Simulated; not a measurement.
# ZnGeP₂: infrared lines

ZnGeP₂ in the tetragonal space group I4̄2d, a = 5.374 Å and c = 10.625 Å. Zone-centre modes computed with LDA by linear response (a plane-wave cutoff of 420 eV and 12 × 12 × 12 k-points), at the computed lattice constants. Each line is drawn with a width of 6 cm⁻¹, chosen for the plot; the lines are those of transverse modes, and the longitudinal ones of polar modes lie higher.

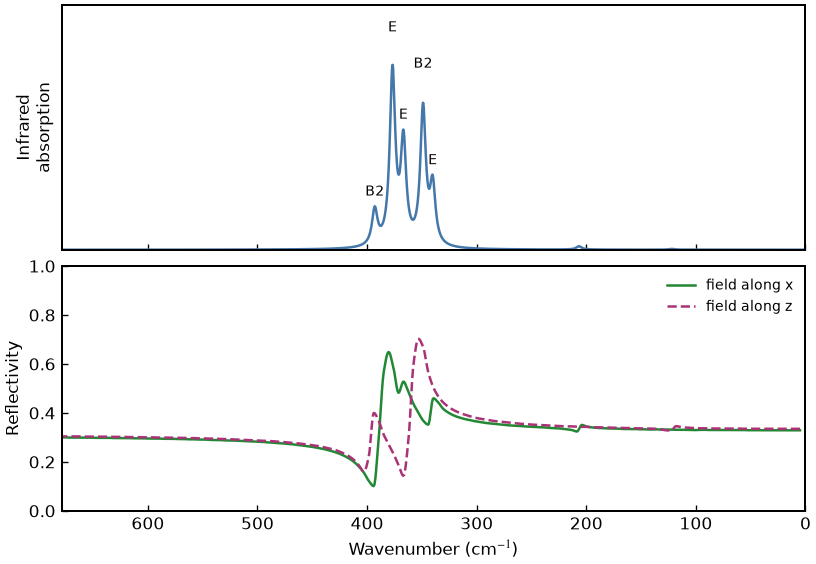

Of the 24 modes at the zone centre three are acoustic. The other 21 lie at 15 frequencies. The strongest infrared line is the E one at 376.8 cm⁻¹. The reflectivity treats each mode as an oscillator whose damping is assumed to be 2 % of its frequency.

```
frequency (cm⁻¹)  modes  symmetry  infrared (strongest = 100)
            96.0      2         E                           0
           121.9      1        B2                         0.4
           124.3      1        B1                           0
           140.2      2         E                           0
           206.6      2         E                         1.9
           243.9      1        B1                           0
           325.4      1        A2                           0
           327.3      1        A1                           0
           340.1      2         E                          33
           348.9      1        B2                          78
           362.2      1        A2                           0
           366.8      2         E                          58
           376.8      2         E                         100
           385.6      1        B1                           0
           393.0      1        B2                          20
```

Run time: 42 min on 4 threads of Intel Xeon Platinum 8124M at 3.00GHz (Skylake/Cascade Lake), shared host (DFPT phonons, LDA, ZnGeP2, 8 atoms, k-mesh 12×12×12, cutoff 420 eV).
